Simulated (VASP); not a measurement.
# The crystal structure of LaPtGe

LaPtGe, tetragonal, space group I4₁md (No. 109); a = 4.238 Å and c = 14.955 Å. This is the relaxed structure, by PBEsol in VASP.

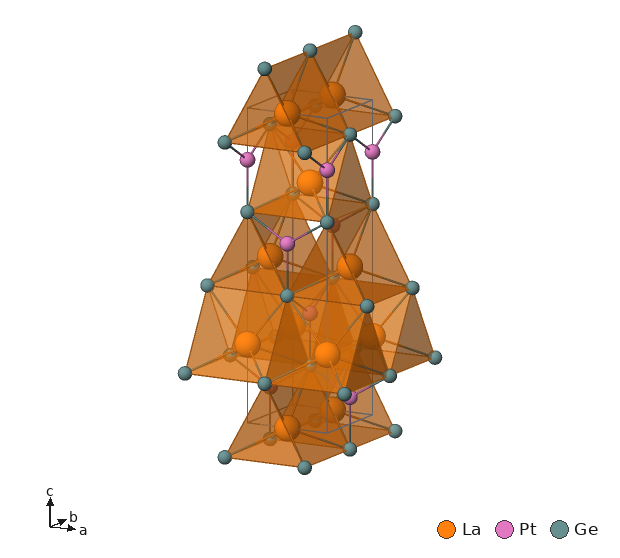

The La atoms sit inside the shaded polyhedra. Thin lines mark the conventional cell. Atoms beyond the cell are drawn where they complete the neighbours of those inside.

Around each La lie six Ge, at the corners of a trigonal prism, 3.23–3.31 Å away. Each Pt has three Ge neighbours, 2.47–2.48 Å away, in a flat triangle. The LaGe₆ trigonal prisms share faces, edges and corners with one another. Each Ge is bound to six La and three Pt. The bonds link all atoms into one three-dimensional net.

The conventional cell holds 4 formula units in 268.6 Å³, which makes a density of 10.05 g/cm³.

Measured cost: 6.2 min on 8 MPI ranks of Intel Xeon Platinum 8124M at 3.00GHz (Skylake/Cascade Lake), shared host (VASP, cell relaxation, PBEsol, LaGePt, 6 atoms, k-mesh 10×10×10, cutoff 450 eV).
